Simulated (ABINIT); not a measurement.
# Bands of HfO₂ along high-symmetry lines

HfO₂ (space group Fm3̄m, No. 225), with a = 5.115 Å. The bands below were computed with PBE in ABINIT (a plane-wave cutoff of 980 eV). Dots are the computed points. Zero is the top of the valence band.

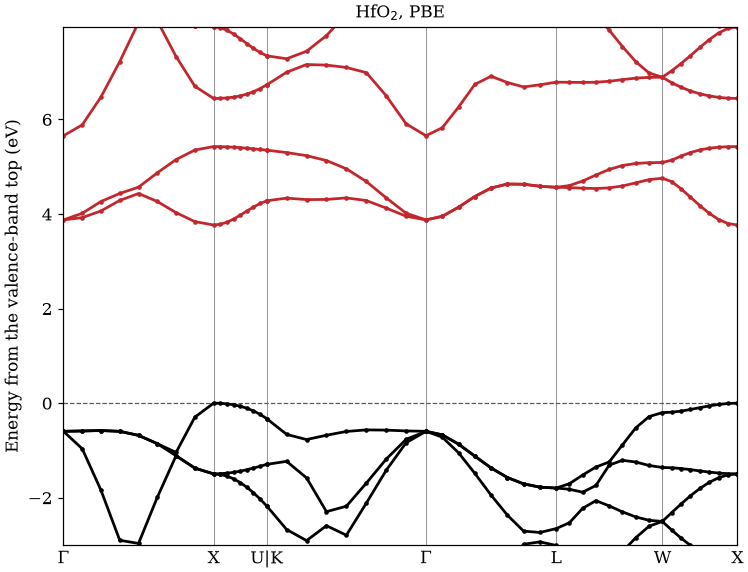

**Where on the path is the highest filled state?** At X.

**Where does the lowest empty state lie?** At X.

**Is the gap on this path direct, and how large is it?** Direct, 3.77 eV.

Gaps from PBE tend to fall short of measured ones, often by a third or more. The run leaves out spin–orbit coupling, which for Hf splits and shifts bands noticeably.

Wall times in the study that this comes from, which may hold more runs than are used here (ABINIT, PBE, HfO2, 3 atoms, cutoff 36 Ha), all on 4 MPI ranks of Arm Neoverse V2, shared host:

| run | k-mesh | wall time |
| --- | --- | --- |
| SCF | 8×8×8 | 18 s |
| bands | – | 11 s |

Each time is that of one step. Some steps read the files of earlier runs, which need not all be listed here.
